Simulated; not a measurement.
Run report: MgPd, elastic-constant calculation (part 1 of 2)

The run: elastic-constant calculation of MgPd (Pm-3m, 2 atoms in the cell). Method and program: DFT, r2SCAN, plane waves, PAW, no spin polarisation.

The structure derives from an entry of the Crystallography Open Database.

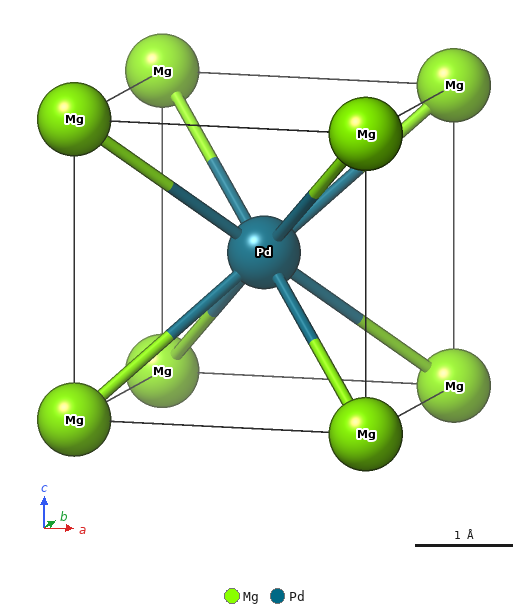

Figure 1. The input geometry (ball-and-stick view of the cell of the calculation, seen slightly off an axis). An atom can appear more than once, as a periodic image. Near neighbours in the periodic cell (some may lie outside the picture): Mg has 8 Pd at 2.73 Å; Pd has 8 Mg at 2.73 Å.

### Input
```yaml
crystal:
  lattice:
    - [3.15436744679, 0.0, 0.0]
    - [0.0, 3.15436744679, 0.0]
    - [0.0, 0.0, 3.15436744679]
  atoms:
    - { symbol: Mg, position: [0.0, 0.0, 0.0] }
    - { symbol: Pd, position: [0.5, 0.5, 0.5] }
kpoints:
  mp_grid: { grid: [14, 14, 14] }
scf:
  occupations: { method: fermi_dirac, width: 0.1 }
  initial_density: { chi_scale: 0.3 }
hamiltonian:
  xc: r2scan
  pseudopotentials: { kind: paw }
elastic:
  mode: relaxed_ion
  stencil: two_point
  amplitude: 0.008
```

Machine: 1 thread of AMD EPYC (Zen 3), 32 GiB of memory available, shared host.

Launch command:
```bash
dft run input.yaml --threads 1 --pin off --max-ram 2560MiB --backend cpu --events-out ev --progress --plain --runs-dir out
```

### Output
```
Engine: dft, x86_64-unknown-linux-gnu
Pseudopotentials: kind: paw
Pseudopotential: Mg, paw, valence charge 10, recommended cutoff 500 eV (meta_gga), Mg.paw
Pseudopotential: Pd, paw, valence charge 18, recommended cutoff 500 eV (meta_gga), Pd.paw
Functional definition: r2SCAN
  parameter k0 = 0.174
  parameter k1 = 0.065
  parameter a1 = 4.9479
  exchange = r2scan_x(k0 = k0, k1 = k1, a1 = a1)
  correlation = r2scan_c
Crystal: 2 atoms, lattice volume = 31.386 Å³
Basis set: ecut = 500 eV, 799 PW (Γ), exchange–correlation on 96×96×96 points (64 copies of the dense FFT grid, shifted against one another)
Bands: 18, of which v1, the nominal top of the filled ones, is band 14 counted from 1 (13 counted from 0)
Symmetry: 48 space group operations
Space group: Pm-3m (ITA 221), of the structure as read, at distance tolerance 3.2e-5 Å
k-points: 120 of 2744
Non-local potential: Mg, projectors of the file, l = 0: 3, l = 1: 2, l = 2: 1
Non-local potential: Pd, projectors of the file, l = 0: 2, l = 1: 2, l = 2: 2, l = 3: 1
PAW form: soft (Blöchl's): semilocal exchange-correlation on the pseudo side does not see the compensation charge
PAW frozen core: Mg, regenerated for the run's functional (the file was generated under x = pbe(κ = 0.804, μ = 0.2195149727645171), c = pbe(β = 0.06672455060314922))
PAW frozen core: Pd, regenerated for the run's functional (the file was generated under x = pbe(κ = 0.804, μ = 0.2195149727645171), c = pbe(β = 0.06672455060314922))
PAW one-centre angular grid: Mg, 302 points (default); XC on 224 Gauss nodes
PAW one-centre angular grid: Pd, 590 points (default); XC on 160 Gauss nodes
Initial density: superposition of atomic densities (chi_scale 0.3, normalization cell, long waves kept (reshape's long-wave potential 0.00 eV rms))
Initial wavefunctions: pseudopotential atomic-orbital guess
Functional: x = r2scan, c = r2scan; τ floored in thin density (d = 2e-4 eV/Å³)
SCF iter   1: F=—  HF=-8928.871899 eV  |F-HF|=—  |Δ(HF+E_count)|=         —  Δρ=4.22e-1  dr2=8.06e1  dr2_τ=2.17e0  ethr=3.10e-3  ⟨swp⟩=5.8  Hψ=11277  notcnv=0
preconditioner: auto → none  [metal: Δε(μ)=0.085 eV  Ē_g=7.819 eV  σ=0.100 eV  W_gap=0.21  n_scr=6 (ndim 8)  ℏωp=23.0 eV  f_vac=0.000  D(μ)=0.09/eV (n_scr^D=0)  sad-step TF]
SCF iter   2: F=—  HF=-8913.122066 eV  |F-HF|=—  |Δ(HF+E_count)|=    1.57e1  Δρ=1.05e-1  dr2=2.24e0  dr2_τ=1.83e0  ethr=3.10e-3  ⟨swp⟩=4.0  Hψ=6664  notcnv=0
SCF iter   3: F=—  HF=-8913.424968 eV  |F-HF|=—  |Δ(HF+E_count)|=   3.03e-1  Δρ=3.50e-2  dr2=2.78e-1  dr2_τ=2.13e-2  ethr=3.10e-3  ⟨swp⟩=3.0  Hψ=5348  notcnv=0  defer=2
SCF iter   4: F=—  HF=-8913.606789 eV  |F-HF|=—  |Δ(HF+E_count)|=   1.82e-1  Δρ=1.38e-2  dr2=7.20e-2  dr2_τ=3.89e-3  ethr=9.93e-4  ⟨swp⟩=3.5  Hψ=5084  notcnv=0  defer=2
SCF iter   5: F=—  HF=-8913.606316 eV  |F-HF|=—  |Δ(HF+E_count)|=   4.73e-4  Δρ=2.20e-3  dr2=2.82e-3  dr2_τ=5.03e-5  ethr=2.57e-4  ⟨swp⟩=2.4  Hψ=3634  notcnv=0  defer=2
SCF iter   6: F=—  HF=-8913.606281 eV  |F-HF|=—  |Δ(HF+E_count)|=   3.56e-5  Δρ=1.04e-3  dr2=5.69e-4  dr2_τ=2.38e-5  ethr=1.01e-5  ⟨swp⟩=2.0  Hψ=2784  notcnv=0  defer=2
SCF iter   7: F=—  HF=-8913.606154 eV  |F-HF|=—  |Δ(HF+E_count)|=   1.27e-4  Δρ=2.30e-4  dr2=2.44e-5  dr2_τ=1.68e-7  ethr=2.03e-6  ⟨swp⟩=1.4  Hψ=2248  notcnv=0  defer=2
SCF iter   8: F=—  HF=-8913.606146 eV  |F-HF|=—  |Δ(HF+E_count)|=   8.38e-6  Δρ=2.82e-5  dr2=3.98e-7  dr2_τ=4.57e-9  ethr=8.72e-8  ⟨swp⟩=2.0  Hψ=2511  notcnv=0  defer=2
SCF iter   9: F=—  HF=-8913.606148 eV  |F-HF|=—  |Δ(HF+E_count)|=   2.26e-6  Δρ=1.59e-6  dr2=1.03e-9  dr2_τ=1.07e-10  ethr=1.42e-9  ⟨swp⟩=2.0  Hψ=2779  notcnv=0  defer=2
SCF iter  10: F=—  HF=-8913.606148 eV  |F-HF|=—  |Δ(HF+E_count)|=  1.62e-10  Δρ=1.85e-7  dr2=1.55e-11  dr2_τ=4.90e-13  ethr=3.67e-12  ⟨swp⟩=2.2  Hψ=3562  notcnv=0  defer=2
SCF iter  11: F=-8913.606148 eV  HF=-8913.606148 eV  |F-HF|=0.00e0  |Δ(HF+E_count)|=  1.82e-12  Δρ=1.07e-8  dr2=8.08e-15  dr2_τ=3.08e-15  ethr=1.00e-12  ⟨swp⟩=3.8  Hψ=9217  notcnv=0
the search or the solves at the SCF's close seem to have found levels that the self-consistency loop had missed (the run counts 4). By its estimate they hold under 1e-12 electrons; where the run keeps them, the occupations were computed again with them
SCF 1 converged in 11 iterations: F = -8913.606148 eV  dr2 = 8.08e-15
  greatest PAW one-centre occupation: 1.003 electrons in one spin orbital (limit 2), on the Pd atom at site 1 (counted from 0), in its partial waves of l = 0
Initial density: handed on by an earlier stage of this run
Initial wavefunctions: those handed on with the density
iter 1 solved again at ethr=1.00e-12 eV; its pass at ethr=3.10e-3 eV (dr2=5.49e-14 eV) is discarded
SCF iter   1: F=—  HF=-8913.606148 eV  |F-HF|=—  |Δ(HF+E_count)|=         —  Δρ=1.07e-8  dr2=8.02e-15  dr2_τ=3.04e-15  ethr=1.00e-12  ⟨swp⟩=1.1  Hψ=9830  notcnv=0
preconditioner: auto → none  [metal: Δε(μ)=0.025 eV  Ē_g=9.879 eV  σ=0.100 eV  W_gap=0.06  n_scr=6 (ndim 8)  ℏωp=23.0 eV  f_vac=0.000  D(μ)=0.68/eV (n_scr^D=0)]
SCF iter   2: F=-8913.606148 eV  HF=-8913.606148 eV  |F-HF|=1.82e-12  |Δ(HF+E_count)|=  3.64e-12  Δρ=5.89e-9  dr2=6.03e-15  dr2_τ=8.57e-16  ethr=1.00e-12  ⟨swp⟩=4.1  Hψ=7605  notcnv=0
SCF 2 converged in 2 iterations: F = -8913.606148 eV  dr2 = 6.03e-15
Crystal: 2 atoms, lattice volume = 31.135 Å³
Basis set: ecut = 500 eV, 775 PW (Γ), exchange–correlation on 96×96×96 points (64 copies of the dense FFT grid, shifted against one another)
Symmetry: 16 space group operations
k-points: 288 of 2744
iter 1 solved again at ethr=1.32e-5 eV; its pass at ethr=3.10e-3 eV (dr2=3.68e-3 eV) is discarded
SCF iter   1: F=—  HF=-8913.602026 eV  |F-HF|=—  |Δ(HF+E_count)|=         —  Δρ=2.82e-3  dr2=3.45e-3  dr2_τ=2.12e-3  ethr=1.32e-5  ⟨swp⟩=1.2  Hψ=27790  notcnv=0  defer=2
preconditioner: auto → none  [metal: Δε(μ)=0.016 eV  Ē_g=9.922 eV  σ=0.100 eV  W_gap=0.04  n_scr=6 (ndim 8)  ℏωp=23.1 eV  f_vac=0.000  D(μ)=0.67/eV (n_scr^D=0)]
SCF iter   2: F=—  HF=-8913.606415 eV  |F-HF|=—  |Δ(HF+E_count)|=   4.39e-3  Δρ=3.82e-3  dr2=4.78e-3  dr2_τ=4.24e-4  ethr=1.23e-5  ⟨swp⟩=2.0  Hψ=8434  notcnv=0  defer=2
SCF iter   3: F=—  HF=-8913.605450 eV  |F-HF|=—  |Δ(HF+E_count)|=   9.65e-4  Δρ=9.23e-4  dr2=1.54e-4  dr2_τ=9.49e-6  ethr=1.23e-5  ⟨swp⟩=2.0  Hψ=6437  notcnv=0  defer=2
SCF iter   4: F=—  HF=-8913.605453 eV  |F-HF|=—  |Δ(HF+E_count)|=   2.90e-6  Δρ=2.66e-4  dr2=2.43e-5  dr2_τ=1.16e-6  ethr=5.50e-7  ⟨swp⟩=2.0  Hψ=8659  notcnv=0  defer=2
SCF iter   5: F=—  HF=-8913.605445 eV  |F-HF|=—  |Δ(HF+E_count)|=   8.06e-6  Δρ=6.80e-5  dr2=1.37e-6  dr2_τ=5.37e-8  ethr=8.67e-8  ⟨swp⟩=2.3  Hψ=6974  notcnv=0  defer=2
SCF iter   6: F=—  HF=-8913.605444 eV  |F-HF|=—  |Δ(HF+E_count)|=   5.87e-7  Δρ=8.27e-6  dr2=1.94e-8  dr2_τ=8.62e-10  ethr=4.91e-9  ⟨swp⟩=2.1  Hψ=6680  notcnv=0  defer=2
SCF iter   7: F=—  HF=-8913.605444 eV  |F-HF|=—  |Δ(HF+E_count)|=   4.65e-9  Δρ=1.02e-6  dr2=2.10e-10  dr2_τ=1.44e-11  ethr=6.91e-11  ⟨swp⟩=2.1  Hψ=8201  notcnv=0  defer=2
SCF iter   8: F=—  HF=-8913.605444 eV  |F-HF|=—  |Δ(HF+E_count)|=  6.91e-11  Δρ=1.27e-7  dr2=2.57e-12  dr2_τ=2.47e-13  ethr=7.49e-13 (applied; sched 1.00e-12)  ⟨swp⟩=2.0  Hψ=9120  notcnv=0  defer=2
SCF iter   9: F=-8913.605444 eV  HF=-8913.605444 eV  |F-HF|=3.64e-12  |Δ(HF+E_count)|=    0.00e0  Δρ=8.53e-9  dr2=1.15e-14  dr2_τ=4.47e-15  ethr=1.00e-12  ⟨swp⟩=3.0  Hψ=21511  notcnv=0
SCF 3 converged in 9 iterations: F = -8913.605444 eV  dr2 = 1.15e-14
Crystal: 2 atoms, lattice volume = 31.637 Å³
iter 1 solved again at ethr=1.13e-9 eV; its pass at ethr=3.10e-3 eV (dr2=3.16e-7 eV) is discarded
SCF iter   1: F=—  HF=-8913.605473 eV  |F-HF|=—  |Δ(HF+E_count)|=         —  Δρ=4.40e-5  dr2=2.84e-7  dr2_τ=9.71e-7  ethr=1.13e-9  ⟨swp⟩=2.2  Hψ=28164  notcnv=0  defer=1
preconditioner: auto → none  [metal: Δε(μ)=0.013 eV  Ē_g=9.817 eV  σ=0.100 eV  W_gap=0.03  n_scr=6 (ndim 8)  ℏωp=22.9 eV  f_vac=0.000  D(μ)=0.69/eV (n_scr^D=2)]
SCF iter   2: F=—  HF=-8913.605481 eV  |F-HF|=—  |Δ(HF+E_count)|=   7.37e-6  Δρ=5.02e-5  dr2=6.88e-7  dr2_τ=7.12e-8  ethr=1.01e-9  ⟨swp⟩=2.1  Hψ=9316  notcnv=0  defer=1  recentre
SCF iter   3: F=—  HF=-8913.605481 eV  |F-HF|=—  |Δ(HF+E_count)|=   9.74e-8  Δρ=2.54e-5  dr2=6.46e-8  dr2_τ=2.88e-8  ethr=1.01e-9  ⟨swp⟩=2.0  Hψ=6738  notcnv=0  defer=1
SCF iter   4: F=—  HF=-8913.605481 eV  |F-HF|=—  |Δ(HF+E_count)|=   5.77e-7  Δρ=5.59e-6  dr2=8.47e-9  dr2_τ=1.79e-9  ethr=2.31e-10  ⟨swp⟩=2.0  Hψ=8293  notcnv=0  defer=1
SCF iter   5: F=—  HF=-8913.605481 eV  |F-HF|=—  |Δ(HF+E_count)|=   2.61e-8  Δρ=4.54e-6  dr2=7.00e-9  dr2_τ=2.27e-10  ethr=3.02e-11  ⟨swp⟩=2.1  Hψ=6613  notcnv=0  defer=1
SCF iter   6: F=—  HF=-8913.605481 eV  |F-HF|=—  |Δ(HF+E_count)|=  4.35e-10  Δρ=1.66e-6  dr2=8.96e-10  dr2_τ=2.33e-11  ethr=2.50e-11  ⟨swp⟩=1.2  Hψ=5293  notcnv=0  defer=1
SCF iter   7: F=—  HF=-8913.605481 eV  |F-HF|=—  |Δ(HF+E_count)|=  7.82e-11  Δρ=3.88e-7  dr2=4.48e-11  dr2_τ=1.20e-12  ethr=3.20e-12  ⟨swp⟩=2.1  Hψ=7176  notcnv=0  defer=1
SCF iter   8: F=—  HF=-8913.605481 eV  |F-HF|=—  |Δ(HF+E_count)|=  1.82e-12  Δρ=7.25e-8  dr2=1.62e-12  dr2_τ=4.34e-14  ethr=1.60e-13 (applied; sched 1.00e-12)  ⟨swp⟩=2.3  Hψ=7336  notcnv=0  defer=2
SCF iter   9: F=-8913.605481 eV  HF=-8913.605481 eV  |F-HF|=1.82e-12  |Δ(HF+E_count)|=  3.64e-12  Δρ=1.18e-8  dr2=4.20e-14  dr2_τ=1.17e-15  ethr=1.00e-12  ⟨swp⟩=2.8  Hψ=19232  notcnv=0
SCF 4 converged in 9 iterations: F = -8913.605481 eV  dr2 = 4.20e-14
Basis set: ecut = 500 eV, 787 PW (Γ), exchange–correlation on 96×96×96 points (64 copies of the dense FFT grid, shifted against one another)
Symmetry: 8 space group operations
k-points: 456 of 2744
iter 1 solved again at ethr=2.72e-7 eV; its pass at ethr=3.10e-3 eV (dr2=7.62e-5 eV) is discarded
```

Run time: the run behind this (2 atoms in its input) needed 76 s of wall time on one thread of AMD EPYC 7R43 (Zen 3). The machine was shared, so the time is rough. The program was a development build.
